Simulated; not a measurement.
## Geometry relaxation of B₈N₇O (part 1 of 3)

- system: B₈N₇O (defect cell, 16 atoms in the cell)
- method: DFT PBE+D3(BJ), scalar-relativistic, plane waves, PAW, spin-polarised

The structure derives from an entry of the Crystallography Open Database. Figures and captions count atoms from 1; the log counts them from 0 in places.

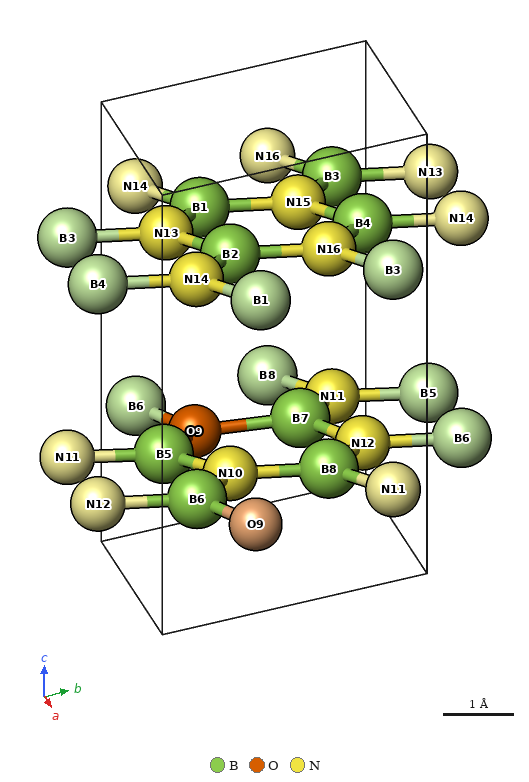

**Figure 1.** The input geometry (ball-and-stick view of the cell of the calculation, seen slightly off an axis; neighbours outside the cell are drawn fainter; atoms are numbered from 1 in the order of the input). Near neighbours in the crystal (not all of them lie inside the picture): B has 3 N at 1.45 Å; B has 2 N at 1.41 to 1.47 Å and 1 O at 1.36 to 1.55 Å; O has 3 B at 1.36 to 1.55 Å; N has 3 B at 1.41 to 1.47 Å.

Input file
```yaml
crystal:
  lattice:
    - [2.5064254185, -4.3412561702, 0.0]
    - [-5.012850837, 0.0, 0.0]
    - [0.0, 0.0, -6.6141239313]
  atoms:
    - { symbol: B, position: [0.1666666667, 0.3333333333, 0.75] }
    - { symbol: B, position: [0.6666666667, 0.3333333333, 0.75] }
    - { symbol: B, position: [0.1666666667, 0.8333333333, 0.75] }
    - { symbol: B, position: [0.6666666667, 0.8333333333, 0.75] }
    - { symbol: B, position: [0.3344237032, 0.1585139421, 0.2481540881], spin: 0.25 }
    - { symbol: B, position: [0.8391955567, 0.1681904669, 0.2512843274], spin: 0.25 }
    - { symbol: B, position: [0.3354497326, 0.6741268083, 0.2585079558], spin: 0.25 }
    - { symbol: B, position: [0.8333333333, 0.6666666667, 0.25] }
    - { symbol: O, position: [0.1526646278, 0.3174116105, 0.2392988463], spin: 0.25 }
    - { symbol: "N", position: [0.6666666667, 0.3333333333, 0.25] }
    - { symbol: "N", position: [0.1666666667, 0.8333333333, 0.25] }
    - { symbol: "N", position: [0.6666666667, 0.8333333333, 0.25] }
    - { symbol: "N", position: [0.3333333333, 0.1666666667, 0.75] }
    - { symbol: "N", position: [0.8333333333, 0.1666666667, 0.75] }
    - { symbol: "N", position: [0.3333333333, 0.6666666667, 0.75] }
    - { symbol: "N", position: [0.8333333333, 0.6666666667, 0.75] }
  host:
    lattice:
      - [2.5064254185, 0.0, 0.0]
      - [-1.2532127092, 2.1706280851, 0.0]
      - [0.0, 0.0, 6.6141239313]
    atoms:
      - { symbol: B, position: [0.3333333333, 0.6666666667, 0.25] }
      - { symbol: B, position: [0.6666666667, 0.3333333333, 0.75] }
      - { symbol: "N", position: [0.3333333333, 0.6666666667, 0.75] }
      - { symbol: "N", position: [0.6666666667, 0.3333333333, 0.25] }
basis:
  ecutwfc: 420
  xc_grid: 2
kpoints:
  mp_grid: { grid: [3, 3, 2], shift: [0.0, 0.0, 0.5] }
hamiltonian:
  xc: pbe
  dispersion: d3bj
scf:
  occupations: { method: gaussian, width: 0.01 }
output:
  forces: true
  stress: false
  eigenvalues: true
  populations: true
  charged_corrections:
    defect_position: [0.16666667, 0.33333333, 0.25]
    epsilon: [[6.5653, 0.0, 0.0], [0.0, 6.5653, 0.0], [0.0, 0.0, 3.1722]]
magnetization:
  spin_polarized: true
relax:
  adjacent_minimum: "off"
  f_tol: 0.025
  max_steps: 45
```

Run on 2 threads of Intel Xeon (Sapphire Rapids), 64 GiB of memory available, shared host.

Launch command:
```bash
dft run input.yaml --threads 2 --pin off --max-ram 5120MiB --backend cpu --events-out ev --progress --plain --runs-dir out
```

What the program printed
```
Engine: dft, x86_64-unknown-linux-gnu
Pseudopotentials: kind: paw
Pseudopotential: B, paw, valence charge 3, recommended cutoff 420 eV (normal), B.paw
Pseudopotential: O, paw, valence charge 6, recommended cutoff 420 eV (normal), O.paw
Pseudopotential: N, paw, valence charge 5, recommended cutoff 420 eV (normal), N.paw
Functional definition: PBE
  parameter kappa = 0.804
  parameter beta = 0.06672455060314922
  exchange = pbe_x(kappa = kappa, mu = beta*pi^2/3)
  correlation = pbe_c(beta = beta)
Crystal: 16 atoms, lattice volume = 143.937 Å³
Basis set: ecut = 420 eV, 2837 PW (Γ), exchange–correlation on 72×72×90 points (8 copies of the dense FFT grid, shifted against one another)
Bands: 49, of which v1, the nominal top of the filled ones, is band 33 counted from 1 (32 counted from 0)
Symmetry: 1 space group operations
Space group: P1 (ITA 1), of the structure as read, at distance tolerance 5.2e-5 Å
Magnetic group: BNS 1.1 (UNI 1), of the structure as read, at distance tolerance 5.2e-5 Å
k-points: 9 of 18 (time reversal used)
Non-local potential: B, projectors of the file, l = 0: 2, l = 1: 2, l = 2: 1
Non-local potential: O, projectors of the file, l = 0: 2, l = 1: 2, l = 2: 1
Non-local potential: N, projectors of the file, l = 0: 2, l = 1: 2, l = 2: 1
PAW form: soft (Blöchl's): semilocal exchange-correlation on the pseudo side does not see the compensation charge
PAW one-centre angular grid: B, 110 points (default); XC on 64 Gauss nodes
PAW one-centre angular grid: O, 110 points (default); XC on 64 Gauss nodes
PAW one-centre angular grid: N, 110 points (default); XC on 64 Gauss nodes
Starting moments: Σ|m| = 1 μB on 4 of 16 sites
Initial wavefunctions: pseudopotential atomic-orbital guess
Functional: x = pbe(κ = 0.804, μ = 0.2195149727645171), c = pbe(β = 0.06672455060314922)
SCF iter   1: F=—  HF=-4532.486632 eV  |F-HF|=—  |Δ(HF+E_count)|=         —  Δρ=7.29e-2 (↑7.29e-2 ↓7.22e-2)  dr2=3.55e1  dr2_m=1.02e-1  M=0.084 μB ∫|m|=0.171 μB  β_m=0.30  ethr=3.10e-3  ⟨swp⟩=6.0  Hψ=3923  notcnv=0  defer=44
preconditioner: auto → Resta (q_TF=auto, 2.390 Å⁻¹)  ε∞=3.1  [insulator: Δε(μ)=0.465 eV  Ē_g=17.052 eV  σ=0.010 eV  W_gap=0.67  n_scr=34 (ndim 8)  ℏωp=25.0 eV  f_vac=0.000  D(μ)=21.78/eV (n_scr^D=340)  ε∞_Penn≈3.1]
spin=Collinear: Resta preconditioning applied to the charge; magnetization (m = ρ↑ − ρ↓) channel mixes plain (no charge-response kernel on spin).
SCF iter   2: F=—  HF=-4524.376273 eV  |F-HF|=—  |Δ(HF+E_count)|=    8.11e0  Δρ=4.14e-2 (↑4.05e-2 ↓4.14e-2)  dr2=1.04e1  dr2_m=4.42e-2  M=0.331 μB ∫|m|=0.412 μB  β_m=0.30  ethr=3.10e-3  ⟨swp⟩=3.0  Hψ=1794  notcnv=0  defer=176
preconditioner: auto → Kerker (q_TF=auto, 2.390 Å⁻¹)  [metal: Δε(μ)=0.004 eV  Ē_g=16.212 eV  σ=0.010 eV  W_gap=0.20  n_scr=34 (ndim 8)  ℏωp=24.6 eV  f_vac=0.000  D(μ)=12.67/eV (n_scr^D=158)]
spin=Collinear: Kerker preconditioning applied to the charge; magnetization (m = ρ↑ − ρ↓) channel mixes plain (no charge-response kernel on spin).
SCF iter   3: F=—  HF=-4521.306069 eV  |F-HF|=—  |Δ(HF+E_count)|=    3.07e0  Δρ=2.21e-2 (↑2.15e-2 ↓2.21e-2)  dr2=1.99e0  dr2_m=2.75e-2  M=0.555 μB ∫|m|=0.604 μB  β_m=0.30  ethr=3.10e-3  ⟨swp⟩=3.8  Hψ=1756  notcnv=0  defer=169
SCF iter   4: F=—  HF=-4520.691458 eV  |F-HF|=—  |Δ(HF+E_count)|=   6.15e-1  Δρ=7.71e-3 (↑7.71e-3 ↓7.30e-3)  dr2=2.45e-1  dr2_m=1.53e-2  M=0.555 μB ∫|m|=0.621 μB  β_m=0.30  ethr=3.07e-3  ⟨swp⟩=3.5  Hψ=1759  notcnv=0  defer=175
SCF iter   5: F=—  HF=-4520.668716 eV  |F-HF|=—  |Δ(HF+E_count)|=   2.27e-2  Δρ=4.43e-3 (↑4.43e-3 ↓4.14e-3)  dr2=8.01e-2  dr2_m=8.73e-3  M=0.556 μB ∫|m|=0.635 μB  β_m=0.30  ethr=3.78e-4  ⟨swp⟩=2.1  Hψ=1167  notcnv=0  defer=175
SCF iter   6: F=—  HF=-4520.690829 eV  |F-HF|=—  |Δ(HF+E_count)|=   2.21e-2  Δρ=2.84e-3 (↑2.74e-3 ↓2.84e-3)  dr2=2.43e-2  dr2_m=5.54e-3  M=0.556 μB ∫|m|=0.651 μB  β_m=0.30  ethr=1.23e-4  ⟨swp⟩=2.2  Hψ=1274  notcnv=0  defer=175
SCF iter   7: F=—  HF=-4520.701793 eV  |F-HF|=—  |Δ(HF+E_count)|=   1.10e-2  Δρ=1.93e-3 (↑1.93e-3 ↓1.91e-3)  dr2=8.67e-3  dr2_m=4.02e-3  M=0.592 μB ∫|m|=0.691 μB  β_m=0.30  ethr=3.73e-5  ⟨swp⟩=3.1  Hψ=1184  notcnv=0  defer=175
SCF iter   8: F=—  HF=-4520.706935 eV  |F-HF|=—  |Δ(HF+E_count)|=   5.14e-3  Δρ=2.37e-3 (↑2.37e-3 ↓2.30e-3)  dr2=1.01e-2  dr2_m=6.23e-3  M=0.734 μB ∫|m|=0.823 μB  β_m=0.30  ethr=1.33e-5  ⟨swp⟩=2.9  Hψ=1502  notcnv=0  defer=174
SCF iter   9: F=—  HF=-4520.714972 eV  |F-HF|=—  |Δ(HF+E_count)|=   8.04e-3  Δρ=2.25e-3 (↑2.25e-3 ↓2.18e-3)  dr2=1.25e-2  dr2_m=5.35e-3  M=0.778 μB ∫|m|=0.877 μB  β_m=0.30  ethr=1.33e-5  ⟨swp⟩=2.2  Hψ=887  notcnv=0  defer=174
SCF iter  10: F=—  HF=-4520.723376 eV  |F-HF|=—  |Δ(HF+E_count)|=   8.40e-3  Δρ=2.04e-3 (↑2.04e-3 ↓1.99e-3)  dr2=2.03e-2  dr2_m=3.32e-3  M=0.778 μB ∫|m|=0.890 μB  β_m=0.30  ethr=1.33e-5  ⟨swp⟩=2.6  Hψ=1057  notcnv=0  defer=174
SCF iter  11: F=—  HF=-4520.723118 eV  |F-HF|=—  |Δ(HF+E_count)|=   2.58e-4  Δρ=1.76e-3 (↑1.76e-3 ↓1.49e-3)  dr2=6.87e-3  dr2_m=2.47e-3  M=0.778 μB ∫|m|=0.899 μB  β_m=0.30  ethr=1.33e-5  ⟨swp⟩=3.5  Hψ=1566  notcnv=0  defer=174
Mixer restart at iter 11: flushing history
spin-set hold released at iteration 11 (site moments contracting): the magnetisation degrees of freedom join the quasi-Newton model from the next iteration; the mixer history was flushed
SCF iter  12: F=—  HF=-4520.725222 eV  |F-HF|=—  |Δ(HF+E_count)|=   2.10e-3  Δρ=1.32e-3 (↑1.32e-3 ↓1.15e-3)  dr2=3.70e-3  dr2_m=1.54e-3  M=0.778 μB ∫|m|=0.909 μB  β_m=0.65  ethr=1.06e-5  ⟨swp⟩=2.3  Hψ=965  notcnv=0  defer=174
SCF iter  13: F=—  HF=-4520.730935 eV  |F-HF|=—  |Δ(HF+E_count)|=   5.71e-3  Δρ=1.98e-3 (↑1.98e-3 ↓1.63e-3)  dr2=8.43e-3  dr2_m=3.47e-3  M=0.981 μB ∫|m|=1.120 μB  β_m=0.82  ethr=5.70e-6  ⟨swp⟩=3.1  Hψ=1583  notcnv=0  defer=174  recentre
SCF iter  14: F=—  HF=-4520.732182 eV  |F-HF|=—  |Δ(HF+E_count)|=   1.25e-3  Δρ=1.94e-3 (↑1.94e-3 ↓1.62e-3)  dr2=8.59e-3  dr2_m=3.37e-3  M=0.997 μB ∫|m|=1.140 μB  β_m=0.91  ethr=5.70e-6  ⟨swp⟩=2.0  Hψ=917  notcnv=0  defer=171
SCF iter  15: F=—  HF=-4520.734859 eV  |F-HF|=—  |Δ(HF+E_count)|=   2.68e-3  Δρ=1.59e-3 (↑1.59e-3 ↓1.36e-3)  dr2=6.29e-3  dr2_m=2.20e-3  M=1.000 μB ∫|m|=1.159 μB  β_m=0.72  ethr=5.70e-6  ⟨swp⟩=2.4  Hψ=1142  notcnv=0  defer=171
SCF iter  16: F=—  HF=-4520.736662 eV  |F-HF|=—  |Δ(HF+E_count)|=   1.80e-3  Δρ=1.14e-3 (↑1.14e-3 ↓9.98e-4)  dr2=3.53e-3  dr2_m=1.20e-3  M=1.000 μB ∫|m|=1.171 μB  β_m=0.56  ethr=5.70e-6  ⟨swp⟩=2.4  Hψ=1247  notcnv=0  defer=171
SCF iter  17: F=—  HF=-4520.738278 eV  |F-HF|=—  |Δ(HF+E_count)|=   1.62e-3  Δρ=5.53e-4 (↑5.53e-4 ↓4.72e-4)  dr2=8.00e-4  dr2_m=2.83e-4  M=1.000 μB ∫|m|=1.189 μB  β_m=0.59  ethr=5.43e-6  ⟨swp⟩=3.0  Hψ=1441  notcnv=0  defer=171
SCF iter  18: F=—  HF=-4520.738700 eV  |F-HF|=—  |Δ(HF+E_count)|=   4.22e-4  Δρ=1.17e-4 (↑1.17e-4 ↓1.13e-4)  dr2=3.29e-5  dr2_m=1.12e-5  M=1.000 μB ∫|m|=1.208 μB  β_m=0.79  ethr=1.23e-6  ⟨swp⟩=2.8  Hψ=1554  notcnv=0  defer=171
SCF iter  19: F=—  HF=-4520.738716 eV  |F-HF|=—  |Δ(HF+E_count)|=   1.62e-5  Δρ=8.07e-5 (↑8.07e-5 ↓7.60e-5)  dr2=1.17e-5  dr2_m=6.29e-6  M=1.000 μB ∫|m|=1.207 μB  β_m=0.90  ethr=2.40e-8  ⟨swp⟩=19.4  Hψ=6501  notcnv=0
SCF iter  20: F=—  HF=-4520.738733 eV  |F-HF|=—  |Δ(HF+E_count)|=   1.72e-5  Δρ=1.40e-5 (↑1.40e-5 ↓1.07e-5)  dr2=9.66e-7  dr2_m=1.01e-7  M=1.000 μB ∫|m|=1.205 μB  β_m=0.95  ethr=1.80e-8  ⟨swp⟩=7.3  Hψ=3692  notcnv=0
SCF iter  21: F=-4520.738733 eV  HF=-4520.738733 eV  |F-HF|=1.21e-7  |Δ(HF+E_count)|=   2.59e-7  Δρ=5.56e-6 (↑5.07e-6 ↓5.56e-6)  dr2=2.10e-7  dr2_m=1.52e-8  M=1.000 μB ∫|m|=1.204 μB  ethr=1.49e-9  ⟨swp⟩=4.7  Hψ=2813  notcnv=0
SCF 1 converged in 21 iterations: F = -4520.738733 eV  dr2 = 2.10e-7
  greatest PAW one-centre occupation: 0.858 electrons in one spin orbital (limit 2), on the O atom at site 8 (counted from 0), in its partial waves of l = 0
relax step   1: F+E_penalty+E_count = -4520.73873308 eV  Δ(F+E_penalty+E_count) = +0.000e0 eV  max|allowed force component| = 3.853e0 eV/Å  Δτ_max = 0.0000 Å  (21 SCF iters, dr2 threshold 1.56e-5 eV, accepted)
Initial density: handed on by an earlier stage of this run
Starting moments: Σ|m| = 1 μB on 4 of 16 sites; this step starts from the density that it was given
Initial wavefunctions: those handed on with the density
iter 1 solved again at ethr=2.87e-4 eV; its pass at ethr=3.10e-3 eV (dr2=1.86e-1 eV) is discarded
SCF iter   1: F=—  HF=-4520.916405 eV  |F-HF|=—  |Δ(HF+E_count)|=         —  Δρ=6.09e-3 (↑5.76e-3 ↓6.09e-3)  dr2=1.87e-1  dr2_m=1.09e-3  M=1.000 μB ∫|m|=1.203 μB  β_m=0.30  ethr=2.87e-4  ⟨swp⟩=1.0  Hψ=3230  notcnv=0  defer=178
preconditioner: auto → Resta (q_TF=auto, 2.390 Å⁻¹)  ε∞=3.5  [insulator: Δε(μ)=0.089 eV  Ē_g=15.662 eV  σ=0.010 eV  W_gap=1.00  n_scr=34 (ndim 8)  ℏωp=24.6 eV  f_vac=0.019  D(μ)=0.00/eV (n_scr^D=0)  ε∞_Penn≈3.5]
spin=Collinear: Resta preconditioning applied to the charge; magnetization (m = ρ↑ − ρ↓) channel mixes plain (no charge-response kernel on spin).
SCF iter   2: F=—  HF=-4520.887176 eV  |F-HF|=—  |Δ(HF+E_count)|=   2.92e-2  Δρ=4.15e-3 (↑3.90e-3 ↓4.15e-3)  dr2=7.26e-2  dr2_m=5.71e-4  M=1.000 μB ∫|m|=1.204 μB  β_m=0.56  ethr=2.87e-4  ⟨swp⟩=2.2  Hψ=826  notcnv=0  defer=178
SCF iter   3: F=—  HF=-4520.872419 eV  |F-HF|=—  |Δ(HF+E_count)|=   1.48e-2  Δρ=7.20e-4 (↑6.66e-4 ↓7.20e-4)  dr2=1.69e-3  dr2_m=3.02e-5  M=1.000 μB ∫|m|=1.206 μB  β_m=0.64  ethr=1.12e-4  ⟨swp⟩=3.0  Hψ=1278  notcnv=0  defer=178
SCF iter   4: F=—  HF=-4520.872489 eV  |F-HF|=—  |Δ(HF+E_count)|=   7.05e-5  Δρ=2.90e-4 (↑2.90e-4 ↓2.74e-4)  dr2=3.55e-4  dr2_m=7.66e-6  M=1.000 μB ∫|m|=1.206 μB  β_m=0.72  ethr=2.60e-6  ⟨swp⟩=2.0  Hψ=1419  notcnv=0  defer=178
iter 5 did not close the SCF: its close was put off for a magnetic moment that had not settled (scf_convergence_deferred on its scf_iter line)
SCF iter   5: F=-4520.872549 eV  HF=-4520.872543 eV  |F-HF|=5.81e-6  |Δ(HF+E_count)|=   5.44e-5  Δρ=7.00e-5 (↑7.00e-5 ↓5.62e-5)  dr2=2.01e-5  dr2_m=5.19e-7  M=1.000 μB ∫|m|=1.207 μB  β_m=0.82  ethr=1.54e-7  ⟨swp⟩=12.3  Hψ=4987  notcnv=0
SCF iter   6: F=-4520.872554 eV  HF=-4520.872554 eV  |F-HF|=5.97e-7  |Δ(HF+E_count)|=   1.09e-5  Δρ=3.52e-5 (↑3.52e-5 ↓3.34e-5)  dr2=5.15e-6  dr2_m=4.34e-8  M=1.000 μB ∫|m|=1.207 μB  ethr=3.10e-8  ⟨swp⟩=4.1  Hψ=3198  notcnv=0
SCF 2 converged in 6 iterations: F = -4520.872554 eV  dr2 = 5.15e-6
  greatest PAW one-centre occupation: 0.856 electrons in one spin orbital (limit 2), on the O atom at site 8 (counted from 0), in its partial waves of l = 0
relax step   2: F+E_penalty+E_count = -4520.87255371 eV  Δ(F+E_penalty+E_count) = -1.338e-1 eV  max|allowed force component| = 2.084e0 eV/Å  Δτ_max = 0.0735 Å  (6 SCF iters, dr2 threshold 1.00e-4 eV, accepted)
[... from here on the SCF iterations and repeated set-up lines of each step are left out, up to the last step ...]
SCF 3 converged in 9 iterations: F = -4520.880246 eV  dr2 = 2.07e-6
relax step   3: F+E_penalty+E_count = -4520.88024595 eV  Δ(F+E_penalty+E_count) = -7.692e-3 eV  max|allowed force component| = 5.510e-1 eV/Å  Δτ_max = 0.1949 Å  (9 SCF iters, dr2 threshold 1.00e-4 eV, accepted)
SCF 4 converged in 12 iterations: F = -4520.996532 eV  dr2 = 4.64e-8
relax step   4: F+E_penalty+E_count = -4520.99653185 eV  Δ(F+E_penalty+E_count) = -1.163e-1 eV  max|allowed force component| = 3.321e-1 eV/Å  Δτ_max = 0.2000 Å  (12 SCF iters, dr2 threshold 2.12e-5 eV, accepted)
SCF 5 converged in 10 iterations: F = -4521.078861 eV  dr2 = 1.64e-7
relax step   5: F+E_penalty+E_count = -4521.07886135 eV  Δ(F+E_penalty+E_count) = -8.233e-2 eV  max|allowed force component| = 2.329e-1 eV/Å  Δτ_max = 0.1947 Å  (10 SCF iters, dr2 threshold 7.71e-6 eV, accepted)
SCF 6 converged in 10 iterations: F = -4521.154749 eV  dr2 = 2.55e-8
relax step   6: F+E_penalty+E_count = -4521.15474939 eV  Δ(F+E_penalty+E_count) = -7.589e-2 eV  max|allowed force component| = 3.916e-1 eV/Å  Δτ_max = 0.1918 Å  (10 SCF iters, dr2 threshold 1.97e-5 eV, accepted)
SCF 7 converged in 11 iterations: F = -4521.175650 eV  dr2 = 6.09e-8
```

Run time: the PBE+D3(BJ) relaxation behind this (16 atoms in its input) took 85 s of wall time on 2 threads of Intel Xeon Platinum 8488C (Sapphire Rapids). The machine was shared with other jobs. The program was a development build.
